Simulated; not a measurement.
**Single-point calculation of GaBH$_{3}$SCl**

The run: single-point calculation of GaBH$_{3}$SCl. Method and program: RKS B97/def2-mTZVP.

Some settings of this run were made unusual or wrong on purpose. The geometry comes from this level: PBE0-D4/def2-TZVP.

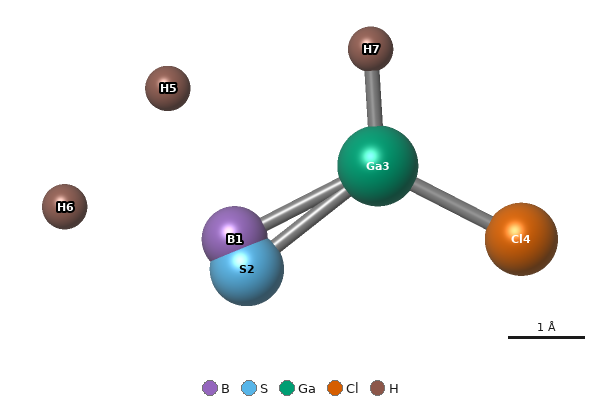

**Figure 1.** The structure (ball-and-stick view, seen on its broad side; atoms are numbered from 1 in the order of the input). Sticks mark near contacts. Bond lengths as drawn: B–Ga 2.13 Å, B–S 0.43 Å, Cl–Ga 2.14 Å, Ga–H 1.55 Å and Ga–S 2.21 Å.

What the run reported:

```csv
quantity,value
outcome,converged
total energy,−76055.5898 eV
SCF solution under orbital rotations,stable
hardware,"2 threads of Arm Neoverse V1, 23 GiB of memory available, shared host"
wall time,10 s (CPU time 19 s)
peak memory,0.23 GiB
```

The input was spoiled on purpose: two atoms are placed far too close. The program still converged, but the numbers can't be taken as results for the intended system.

Input:
```yaml
crystal:
  periodic: [false, false, false]
  atoms:
    - {symbol: B, position_ang: [-1.024094, 0.075507, 0.069196]}
    - {symbol: S, position_ang: [-1.324094, -0.224493, 0.019196]}
    - {symbol: Ga, position_ang: [0.608501, -1.216222, -0.389916]}
    - {symbol: Cl, position_ang: [0.453144, -3.268882, -0.970613]}
    - {symbol: H, position_ang: [0.470834, 1.630190, 0.440206]}
    - {symbol: H, position_ang: [-1.503353, 2.219564, 0.736793]}
    - {symbol: H, position_ang: [1.994008, -0.529149, -0.281003]}
basis:
  gaussian: {orbitals: def2-mTZVP, fitting: {mean_field: def2-universal-jkfit}}
hamiltonian: {xc: {name: B97}}
```

Run as:
```bash
dft run in.yaml --threads 2 --pin off --events-out ev --progress --plain --max-ram 4352MiB
```

What the program printed:
```
Functional definition: B97
  name "B97"
  cite "Becke, J. Chem. Phys. 107, 8554 (1997) doi:10.1063/1.475007"
  parameter cx = 0.1943
  parameter cx0 = 0.8094
  parameter cx1 = 0.5073
  parameter cx2 = 0.7481
  parameter css0 = 0.1737
  parameter css1 = 2.3487
  parameter css2 = -2.4868
  parameter cos0 = 0.9454
  parameter cos1 = 0.7471
  parameter cos2 = -4.5961
  exchange = spin_sum(e_x_unif_s*poly(b97_u_x, cx0, cx1, cx2)) + cx*exact_x
  correlation = spin_sum(e_c_pw_same_spin*poly(b97_u_same, css0, css1, css2))
      + integral(e_c_pw_opposite_spin*poly(b97_u_opposite, cos0, cos1, cos2))
651 factors; integrals over basis functions are off by at most 9.4e-1 eV
mean field evaluation 1: about -76020.9679 eV, gradient 1.4e2 eV
mean field evaluation 2: about -75917.8521 eV, gradient 2.0e2 eV
mean field evaluation 4: about -76042.8179 eV, gradient 5.0e1 eV
mean field evaluation 8: about -76055.2157 eV, gradient 8.0e0 eV
mean field evaluation 16: about -76055.5898 eV, gradient 2.1e-3 eV
mean field -76055.58980929 eV, -2794.9913731612 hartree, gradient 6.6e-5 eV, S^2 0.000000; 1 other end points of the search recorded, 0 dependent functions left out
reference -76055.58983749 eV, -2794.9913741975 hartree; 36, 36 occupied and 72, 72 virtual orbitals, 651 factors
Total energy: -76055.58983749 eV, -2794.9913741975 hartree
```
